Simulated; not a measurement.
# BiPd: zone-centre modes as displacements

Sobolevskite (BiPd) in the hexagonal space group P6₃/mmc; a = 4.223 Å and c = 5.567 Å. The arrows show how the atoms move in two of the vibrations at the zone centre; half a period later all arrows turn round. Modes computed with LDA by linear response (a plane-wave cutoff of 420 eV and 10 × 10 × 6 k-points), at the computed lattice constants.

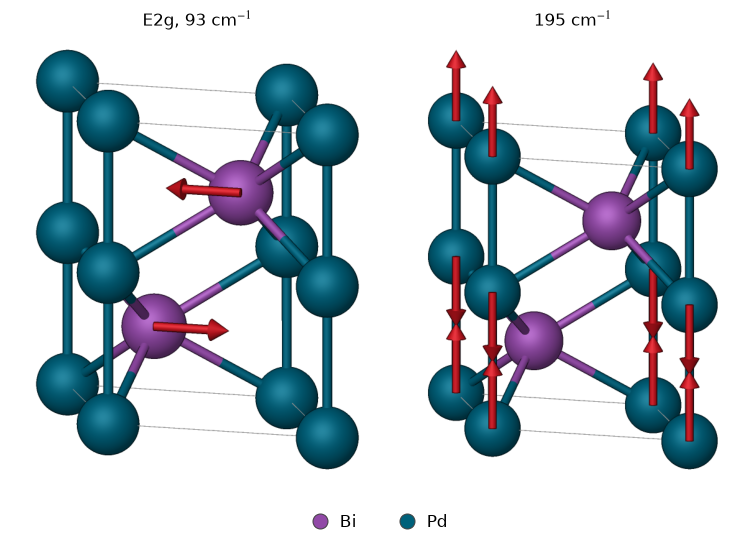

The E2g mode at 93 cm⁻¹ is twofold, so the motion can also point elsewhere; in it only Bi atoms move. The mode at 195 cm⁻¹: only Pd atoms move.

Measured cost: 66 s on 4 threads of Intel Xeon 6975P-C (Granite Rapids), shared host (DFPT phonons, LDA, BiPd, 4 atoms, k-mesh 10×10×6, cutoff 420 eV).
